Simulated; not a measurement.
## Yb₃TlC in space group Pm-3m: the states at the Fermi level

Input

```yaml
crystal:
  lattice:
    - [5.962849, 0.0, 0.0]
    - [0.0, 5.962849, 0.0]
    - [0.0, 0.0, 5.962849]
  atoms:
    - { symbol: Yb, position: [0.0, 0.5, 0.5] }
    - { symbol: Yb, position: [0.5, 0.5, 0.0] }
    - { symbol: Yb, position: [0.5, 0.0, 0.5] }
    - { symbol: Tl, position: [0.5, 0.5, 0.5] }
    - { symbol: C, position: [0.0, 0.0, 0.0], spin: 1.0 }
basis:
  ecutwfc: 420
kpoints:
  mp_grid: { grid: [8, 8, 8] }
hamiltonian:
  xc: lda
  pseudopotentials: { kind: paw }
scf:
  occupations: { method: gaussian, width: 0.05 }
output:
  forces: true
  eigenvalues: true
  eigenstates:
    nscf_kmesh: { grid: [18, 18, 18] }
    top_band: c6
    de_dk: true
    localisation: true
  stress: true
  populations: true
checkpoint:
  write: ck
  compress: false
  write_wavefunctions: false
  write_every: 100000
magnetization:
  spin_polarized: true
```

Run with:

```sh
dft run input.yaml --threads 2 --pin off --max-ram 5120MiB --backend cpu --events-out ev --progress --plain --runs-dir out
```

Computed with DFT LDA, scalar-relativistic, plane waves, PAW; levels and slopes on a dense k mesh at the converged density. Collinear spin polarisation. The levels come from a k mesh of 18×18×18 points. Cell and positions as given, without relaxation. The cell comes from a database of computed structures, not from a measurement.

Part 1: The sheets

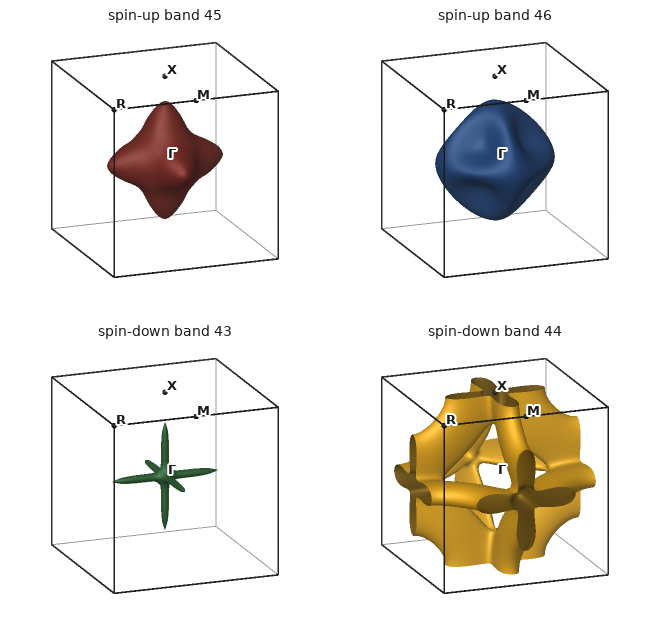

The figure shows the computed Fermi surface of this crystal. Each panel holds one band. The brighter face of a sheet looks towards empty states.

Q: What does each sheet look like, and where are the electron and hole pockets?

A: Four bands cross the Fermi level; this is a three-dimensional metal. One further band (spin-down band 42) crosses it only in tiny pockets, up to 34 meV deep, and is left out of the picture of the sheets.

Spin-up band 45: one hole pocket centred at Γ (6.5 % of the zone).
Spin-up band 46: one hole pocket centred at Γ (11 % of the zone).
Spin-down band 43: one hole pocket centred at Γ (0.30 % of the zone), only 30 meV deep.
Spin-down band 44: an open electron network that joins neighbouring zones in all directions (18 % of the zone).
The shape of the surface of spin-down band 43 and spin-down band 44 changes its kind within 0.04 eV of this level, so small parts may appear, vanish, join or separate.

Part 2: The two spins

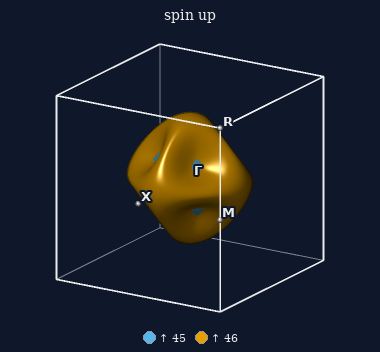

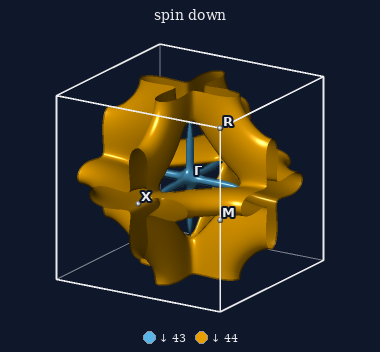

Spin-resolved Fermi surfaces of this crystal; the net moment is 2.6 μB per cell, and spin up is the majority channel.

Q: How do the two spin channels differ at the Fermi level?

A: Spin up has two and spin down two bands crossing, with 1.2 and 3.6 states/eV per cell, so (N↑ − N↓)/(N↑ + N↓) = −0.50.

Part 3: Weight on the atoms

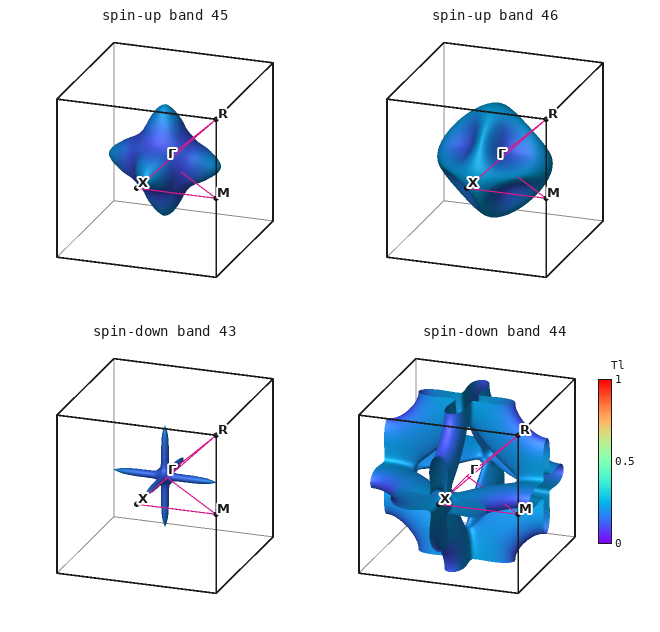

Fermi surface of this crystal, coloured by the weight of the states on Tl (Voronoi cells).

Q: How much Tl character do the sheets have, and what else?

A: Spin-up band 45: Yb (66 %), C (18 %) and Tl (16 %). Spin-up band 46: Yb (68 %), Tl (20 %) and C (12 %). Spin-down band 43: Yb (70 %), Tl (16 %) and C (14 %). Spin-down band 44: Yb (70 %), Tl (20 %) and C (10 %).

Part 4: Cuts and bands

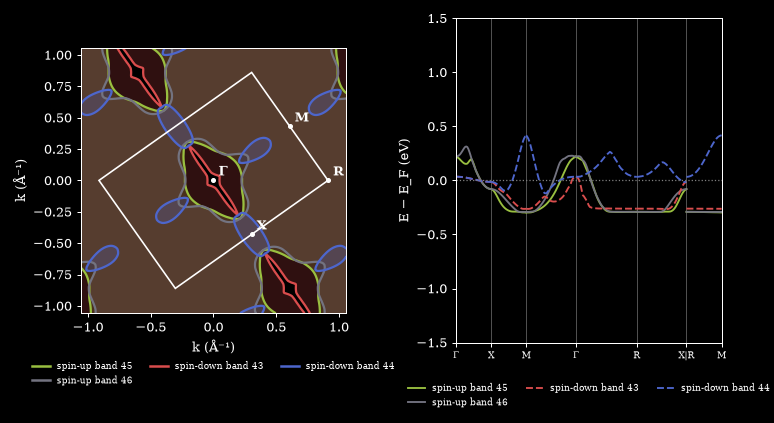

This crystal: cut through the Fermi surface in the plane through Γ, R and M, filled states shaded, and the bands that cross the Fermi level.

Q: Give each band's level at the labelled points, in eV from the Fermi level.

A:
| band | Γ | R | M | X |
| --- | --- | --- | --- | --- |
| spin-up band 45 | +0.22 | −0.29 | −0.30 | −0.08 |
| spin-up band 46 | +0.22 | −0.29 | −0.29 | −0.08 |
| spin-down band 43 | +0.03 | −0.26 | −0.26 | −0.01 |
| spin-down band 44 | +0.03 | +0.03 | +0.42 | −0.01 |

Negative values are filled states.

The f electrons are treated as band states by a semilocal functional, which places them too near the Fermi level in most such compounds. The run ends with a net moment of 2.6 μB a cell, the order reached from its starting moments, not necessarily the lowest. Spin-orbit coupling is left out; with Yb and Tl it can split, shift or remove sheets. Necks and pockets thinner than about two mesh steps aren't resolved, so separate pockets may in truth be joined.

Time for the whole run: 5.3 min on 2 threads of Arm Neoverse N1, on a shared host, peak memory 2 GiB.
